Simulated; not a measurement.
# V_P (+3) in a 54-atom cell of BP (F-43m), part 2 of 2

Aim: the structure, spin and electronic states of V_P in BP (F-43m) with charge +3. The model is a cell of 54 host atoms with 1 P taken out.

Plane-wave PAW DFT, r2SCAN; relaxation and single points of a defect supercell at fixed charge in a uniform background.

So far: The structure; Geometry, r2SCAN.

**2. Geometry, r2SCAN (continued)**

Level of this step: plane-wave PAW DFT, r2SCAN; relaxation of all atoms of a defect supercell at fixed charge in a uniform background; PAW set soft_1.

The steps of the relaxation:

| step | energy less that of the first step (eV) | largest force component (eV/Å) |
| --- | --- | --- |
| 1 | 0.0000 | 2.3458 |
| 2 | -1.6111 | 1.0131 |
| 3 | -2.2232 | 0.3655 |
| 4 | -2.2444 | 0.1896 |
| 5 | -2.2588 | 0.0116 |
| 6 | -2.2588 | 0.0117 |

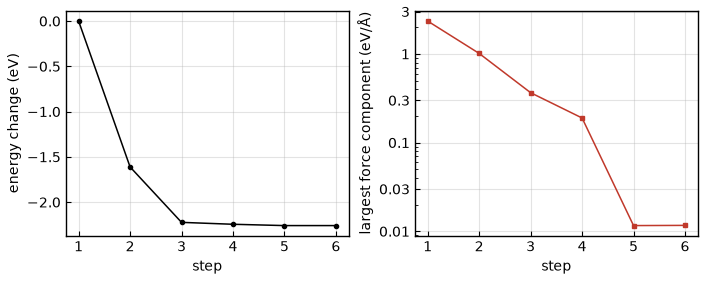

Energy and largest force along the relaxation.

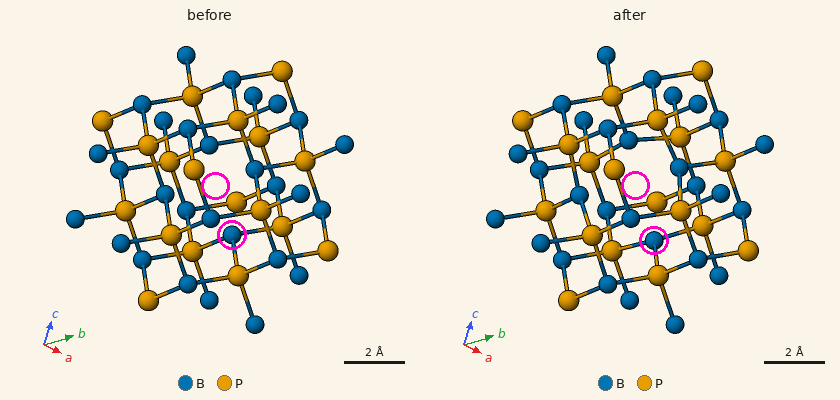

Before and after: the atoms that start within 5 Å of the centre. B32, which moves most, is ringed if it is among them. A ring with no atom in it marks the empty centre.

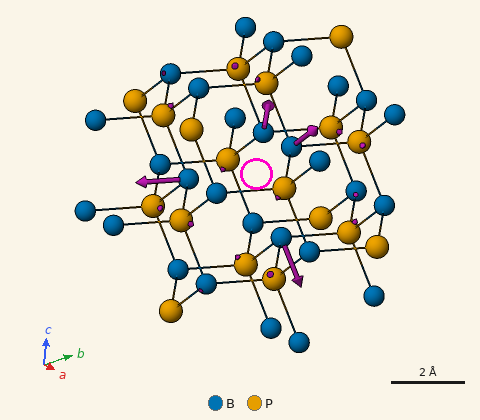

Displacements in the relaxation from the typed sites near the centre, exaggerated, the mean shift taken out; the longest in the cell stands for 0.23 Å. A ring marks the centre wherever it is empty.

The atoms that moved most (Å, from the sites as typed, ahead of the random displacement, the mean shift of all atoms taken out):

| atom | dx | dy | dz | length |
| --- | --- | --- | --- | --- |
| B32 | -0.130 | -0.130 | 0.131 | 0.226 |
| B16 | 0.131 | -0.130 | -0.129 | 0.225 |
| B28 | -0.129 | 0.131 | -0.129 | 0.224 |
| B34 | 0.121 | 0.121 | 0.121 | 0.209 |
| P6 | 0.030 | 0.001 | 0.004 | 0.031 |
| P25 | 0.004 | 0.030 | 0.001 | 0.031 |
| P51 | 0.001 | 0.004 | 0.030 | 0.030 |
| P13 | 0.030 | 0.004 | 0.001 | 0.030 |

The largest force component ends at 0.0117 eV/Å, within the tolerance of 0.02 eV/Å. The energy fell by 2.26 eV, counted from the randomly displaced start.

The atoms nearest to the centre after the run:

| atom | distance (Å) |
| --- | --- |
| B34 | 2.147 |
| B16 | 2.150 |
| B32 | 2.162 |
| B28 | 2.164 |
| P45 | 3.145 |
| P51 | 3.148 |
| P47 | 3.150 |
| P8 | 3.153 |
| P4 | 3.154 |
| P15 | 3.155 |
| P13 | 3.155 |
| P11 | 3.156 |
| P6 | 3.159 |
| P27 | 3.164 |
| P25 | 3.165 |
| P21 | 3.167 |

**3. Single point**

This run also reports how far each state near the gap is spread, and the spin density at the nuclei.

qp3_M2.point/input.yaml reads:

```yaml
crystal:
  checkpoint: "../qp3_M2.relax.run"
  host: checkpoint
total_charge: 3
basis:
  ecutwfc: 500
  xc_grid: 2
hamiltonian:
  xc: r2scan
  pseudopotentials: { kind: paw, paw: { folder: soft_1 } }
kpoints:
  mp_grid: { grid: [2, 2, 2], shift: [0.5, 0.5, 0.5] }
magnetization:
  spin_polarized: true
  initial_magnetization: 2
  spin_locking: { lock_magnetization: hard }
scf:
  occupations: { method: fixed }
  max_iter: 60
output:
  forces: true
  eigenvalues: true
  charged_corrections:
    epsilon: 9.31
    static_epsilon: 9.42
    defect_position: [0.25, 0.583333, 0.583333]
  eigenstates: { localisation: true }
  populations: true
  efg: {}
checkpoint:
  read: "../qp3_M2.relax.run"
  write: "../qp3_M2.point.run"
  compress: false
  write_wavefunctions: false
  write_every: 100000
```

On the command line:

```console
$ dft run input.yaml --threads 4 --pin off --max-ram 7536MiB --backend cpu --events-out ev --progress --plain --runs-dir out
```

Numbers of over 12 decimals in the logs are rounded to 6 here.

Log:

```text
[...]
crystal.checkpoint: the structure is that of <dir>, a `relax` run, at its step 6: its result, under r2scan at a charge of 3 e; 53 atoms read, 0 with a starting moment; crystal.structure_sha256 for this input is
[...]
Crystal: 53 atoms, lattice volume = 602.196 Å³
Basis set: ecut = 500 eV, 15353 PW (Γ), exchange–correlation on 144×144×144 points (8 copies of the dense FFT grid, shifted against one another)
Bands: 158, of which v1, the nominal top of the filled ones, is band 104 counted from 1 (103 counted from 0)
Symmetry: 1 space group operations
[...]
k-points: 4 of 8 (time reversal used)
[...]
Stability of the state it starts from, as read at its close in the collinear treatment: not read, because the mixer in use, unlike msr1, does not test its closes by its own steps (another_mixer); its run was given moments
Starting moments: Σ|m| = 2 μB on 53 of 53 sites; this step starts from the density that it was given
[...]
SCF iter   1: F=—  HF=-24013.061925 eV  |F-HF|=—  |Δ(HF+E_count)|=         —  Δρ=3.37e-7 (↑3.37e-7 ↓3.11e-7)  dr2=3.10e-9  dr2_τ=7.54e-12  dr2_m=1.22e-11  M=2.000 μB ∫|m|=2.113 μB  β_m=1.20  ethr=4.74e-12  ⟨swp⟩=3.5  Hψ=2945  notcnv=0
[...]
SCF iter   2: F=-24013.061925 eV  HF=-24013.061925 eV  |F-HF|=8.29e-10  |Δ(HF+E_count)|=  6.18e-10  Δρ=2.58e-7 (↑2.58e-7 ↓2.46e-7)  dr2=1.99e-9  dr2_τ=4.20e-12  dr2_m=1.82e-12  M=2.000 μB ∫|m|=2.113 μB  ethr=1.49e-12  ⟨swp⟩=2.0  Hψ=1819  notcnv=0
SCF 1 converged in 2 iterations: F = -24013.061925 eV  dr2 = 1.99e-9
[...]
this state was not tested for a lower state beside it, because the mixer in use, unlike msr1, does not test its closes by its own steps (another_mixer; see scf.mixing.algorithm and scf.lower_state_search)
SCF converged after 2 iterations
Magnetization: 2.0000 μB (105.0000 up, 103.0000 down)
Absolute magnetization: 2.1160 μB (∫|ρ↑−ρ↓|, with the PAW one-centre terms)
[...]
Per-site moments (μB) at R_I (Å): [(0.019856, 0.792193), (0.00849802, 0.792877), (0.018953, 0.791115), [... 50 left out ...]
Free energy (F): -24013.061925 eV
[...]
Internal energy: -24013.061925 eV  (E = F + TS)
E sigma→0 (E₀):  -24013.061925 eV
Fermi energy:    8.874564 (↑ 8.949979, ↓ 8.517976) eV
[...]
--- Forces (eV/Å), atoms counted from 1 ---
  atom   1  B      0.00354429     0.00371702     0.00789410
  atom   2  P     -0.00024784    -0.01168234     0.00053093
  [... 1 atom left out ...]
  atom   4  P     -0.00156786    -0.00502465    -0.00098445
  [... 3 atoms left out ...]
  atom   8  P     -0.00057459    -0.00812393    -0.00488714
  [... 6 atoms left out ...]
  atom  15  P     -0.00747502     0.00384264    -0.01100030
  atom  16  B      0.00478919     0.00383734     0.00136273
  [... 11 atoms left out ...]
  atom  28  B      0.00216852     0.00179224    -0.00414643
  [... 3 atoms left out ...]
  atom  32  B     -0.00162861     0.00598580    -0.00316488
  [... 1 atom left out ...]
  atom  34  B      0.00467468    -0.00310984     0.00554367
  [... 10 atoms left out ...]
  atom  45  P     -0.00460659    -0.00584629    -0.00297543
  [... 1 atom left out ...]
  atom  47  P      0.00195465     0.00626050    -0.00761262
  [... 3 atoms left out ...]
  atom  51  P     -0.00345580     0.00000317     0.00286565
  [... 2 atoms left out ...]
  max |Σ_I F_I| component: 1.62e-3 eV/Å
--- PAW observables at the nuclei: V_zz in 10²¹ V/m², potentials from the cell's mean, atoms counted from 1 ---
  [... 6 lines on atoms farther from the defect left out ...]
  atom   4  P  V_zz =    +1.393703   η = 0.0339   by run symmetry: allowed
            electrostatic potential = -1495.298386 V   contact ρ = 16083.738291 e/Å³   contact ρ_s (e/Å³): all electrons -0.027848, valence -0.024625
  [... 6 lines on atoms farther from the defect left out ...]
  atom   8  P  V_zz =    +1.393415   η = 0.0321   by run symmetry: allowed
[...]
atom  15  P  V_zz =    +1.246650   η = 0.0971   by run symmetry: allowed
[...]
atom  16  B  V_zz =    +3.191599   η = 0.0253   by run symmetry: allowed
[...]
atom  28  B  V_zz =    +3.189064   η = 0.0248   by run symmetry: allowed
[...]
atom  32  B  V_zz =    +3.193311   η = 0.0246   by run symmetry: allowed
[...]
atom  34  B  V_zz =    +2.976251   η = 0.0008   by run symmetry: allowed
[...]
atom  45  P  V_zz =    +1.398242   η = 0.0352   by run symmetry: allowed
[...]
atom  47  P  V_zz =    +1.679202   η = 0.5831   by run symmetry: allowed
[...]
atom  51  P  V_zz =    +1.674492   η = 0.5859   by run symmetry: allowed
[...]
--- Charged-cell corrections in eV (Makov–Payne, q = +3.000 e, ε = 9.310 of the electrons, 9.420 with the ions) ---
[...]
E_corr1          = +2.380537  (monopole, q²α_M/2εL)
  F Makov-Payne    = n/a  (the rows are of the electrons' constant alone; dft place-levels tells what screens the charge)
[...]
--- Band table (eV; the first three rows and the last of 8) ---
[...]
[... further k-points left out ...]
--- Löwdin populations: 53 sites ---
  site symbol       q [e]    m [muB]
     0      B      3.6263     0.0317
     1      P      4.2120     0.0097
  [... 1 atom left out ...]
     3      P      4.2089     0.0065
  [... 3 atoms left out ...]
     7      P      4.2088     0.0065
  [... 6 atoms left out ...]
    14      P      4.2077     0.0018
    15      B      3.3753     0.1805
  [... 11 atoms left out ...]
    27      B      3.3755     0.1811
  [... 3 atoms left out ...]
    31      B      3.3752     0.1802
  [... 1 atom left out ...]
    33      B      3.3933     0.2456
  [... 10 atoms left out ...]
    44      P      4.2090     0.0066
  [... 1 atom left out ...]
    46      P      4.2086     0.0056
  [... 3 atoms left out ...]
    50      P      4.2084     0.0055
  [... 2 atoms left out ...]
  spilling = 0.008721 (of n_electrons = 208.000000)
```

It took 48 s on 4 threads of Arm Neoverse V2, shared host; peak memory 2.8 GiB.

From eigenstates.tsv, first k-point; energies on the run's zero. The participation number counts the atoms that a state is spread over, of 53; bands count from 0.

| spin | band | energy (eV) | occupation | participation | largest share on | share |
| --- | --- | --- | --- | --- | --- | --- |
| down | 97 | 7.825 | 1.00 | 35.9 | P2 | 0.05 |
| down | 98 | 7.975 | 1.00 | 45.3 | B18 | 0.03 |
| down | 99 | 8.208 | 1.00 | 47.1 | B26 | 0.04 |
| down | 100 | 8.209 | 1.00 | 47.1 | B14 | 0.03 |
| down | 101 | 8.231 | 1.00 | 45.0 | B9 | 0.04 |
| down | 102 | 8.518 | 1.00 | 11.1 | B16 | 0.15 |
| down | 103 | 9.079 | 0.00 | 45.3 | B9 | 0.04 |
| down | 104 | 9.079 | 0.00 | 45.3 | B9 | 0.04 |
| down | 105 | 10.899 | 0.00 | 7.7 | B34 | 0.34 |
| down | 106 | 11.235 | 0.00 | 16.6 | B16 | 0.16 |
| down | 107 | 11.235 | 0.00 | 16.6 | B28 | 0.20 |
| up | 99 | 7.971 | 1.00 | 10.9 | B28 | 0.15 |
| up | 100 | 8.116 | 1.00 | 46.9 | B26 | 0.03 |
| up | 101 | 8.116 | 1.00 | 46.9 | B14 | 0.03 |
| up | 102 | 8.192 | 1.00 | 43.9 | B9 | 0.04 |
| up | 103 | 8.950 | 1.00 | 44.9 | B9 | 0.04 |
| up | 104 | 8.950 | 1.00 | 44.9 | B9 | 0.04 |
| up | 105 | 10.402 | 0.00 | 6.3 | B34 | 0.37 |
| up | 106 | 10.893 | 0.00 | 8.6 | B28 | 0.29 |
| up | 107 | 10.894 | 0.00 | 8.6 | B32 | 0.27 |
| up | 108 | 11.475 | 0.00 | 49.6 | B28 | 0.04 |
| up | 109 | 11.476 | 0.00 | 49.6 | B32 | 0.04 |

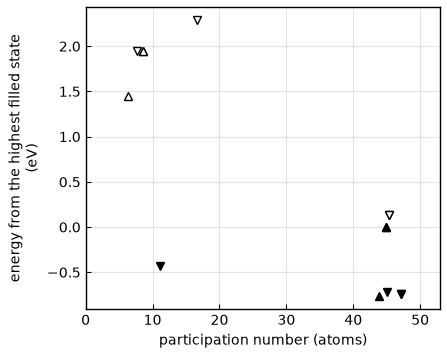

States next to the filling edge at the first k-point: energy against spread. Filled marks are occupied, open marks empty; triangles up and down are the spins.

Under r2SCAN at the first k-point of a 2×2×2 shifted mesh, the highest filled state is spin up, spread over 45 of 53 atoms, and the lowest empty one, 0.13 eV above it, is spin down, spread over 45 of 53 atoms.

Valence electrons by atom (Löwdin), nearest atoms first, with the excess over far atoms of the same element, which can also hold differences between inequivalent host sites (the log counts sites from 0):

| atom | distance from the centre (Å) | electrons | excess |
| --- | --- | --- | --- |
| B34 | 2.15 | 3.393 | -0.212 |
| B16 | 2.15 | 3.375 | -0.230 |
| B32 | 2.16 | 3.375 | -0.231 |
| B28 | 2.16 | 3.376 | -0.230 |
| P45 | 3.15 | 4.209 | -0.002 |
| P51 | 3.15 | 4.208 | -0.003 |
| P47 | 3.15 | 4.209 | -0.002 |
| P8 | 3.15 | 4.209 | -0.002 |

The largest moments in the atoms' spheres: B34 0.08, B28 0.06, B16 0.06, B32 0.06, B9 0.03, B36 0.02 μB.

Contact couplings A = (2/3) μ0 ge μB gN μN ρs / (2S h), for each element's most abundant magnetic isotope:

| atom | isotope | distance from the centre (Å) | contact spin density (e/Å³) | A (MHz) |
| --- | --- | --- | --- | --- |
| B28 | 11B | 2.16 | 0.193 | 20.5 |
| B16 | 11B | 2.15 | 0.192 | 20.4 |
| B32 | 11B | 2.16 | 0.192 | 20.4 |
| B34 | 11B | 2.15 | 0.189 | 20.0 |
| P11 | 31P | 3.16 | -0.0528 | -7.1 |
| P15 | 31P | 3.15 | -0.0526 | -7.1 |
| P27 | 31P | 3.16 | -0.0525 | -7.0 |
| B30 | 11B | 4.87 | 0.0644 | 6.8 |
| B52 | 11B | 4.87 | 0.0644 | 6.8 |
| B22 | 11B | 4.87 | 0.0644 | 6.8 |

**4. Outcome**

| Item | Value |
| --- | --- |
| charge | +3 |
| total moment | 2.00 μB, locked in the input |
| energy over the lowest state of this charge, uncorrected | 0.13 eV |
| energy gained in the first finished relaxation of this state as set up | 2.26 eV, from the randomly displaced start |
| largest displacement from the ideal sites | 0.23 Å |
| atoms nearest to the centre | B 2.15, B 2.15, B 2.16, B 2.16, P 3.15, P 3.15, P 3.15, P 3.15, P 3.15, P 3.15, P 3.16, P 3.16, P 3.16, P 3.16 Å |
| highest filled state at the first k-point | spin up, spread over 45 of 53 atoms |
| lowest empty state at the first k-point | 0.13 eV above it, spin down, spread over 45 of 53 atoms |

In words: At charge +3 the cell relaxes by 2.26 eV from its start (a figure that depends in part on that start) in its first finished relaxation; after the last one (r2SCAN) atoms stand up to 0.23 Å from the ideal sites; at the first k-point the highest filled state is spread over 45 of 53 atoms and the lowest empty one lies 0.13 eV above it. Another run of this charge, with another spin or start, lies 0.13 eV lower under r2SCAN at a 2×2×2 shifted mesh, a margin that sampling or further relaxation can turn. The energy fell by 2.259 eV from the randomly displaced start; against the sites as typed, B32 ends farthest off, by 0.23 Å, once the mean shift is taken out. Under r2SCAN the spin or a carrier reads as spread out; as far as it is, those hyperfine couplings shrink as the cell grows and aren't those of a centre alone. Limits: r2SCAN makes the gap too small and tends to spread out bound carriers.

[Logs are printed without paths, hosts, clocks, repeated set-up lines and the standing remarks that a program may print on its own settings, such as how far it seeks lower states.]

[Hosts, paths, dates, database ids (printed as entryN), source tags and the programs' standing remarks are cut or masked in the printed files.]

[A defect's name tells the site on which it was built; relaxed atoms can leave that site.]

[For some hosts the program warned that the k-mesh of the response run may be too coarse for force constants and the static dielectric constant; such warnings are not shown here.]
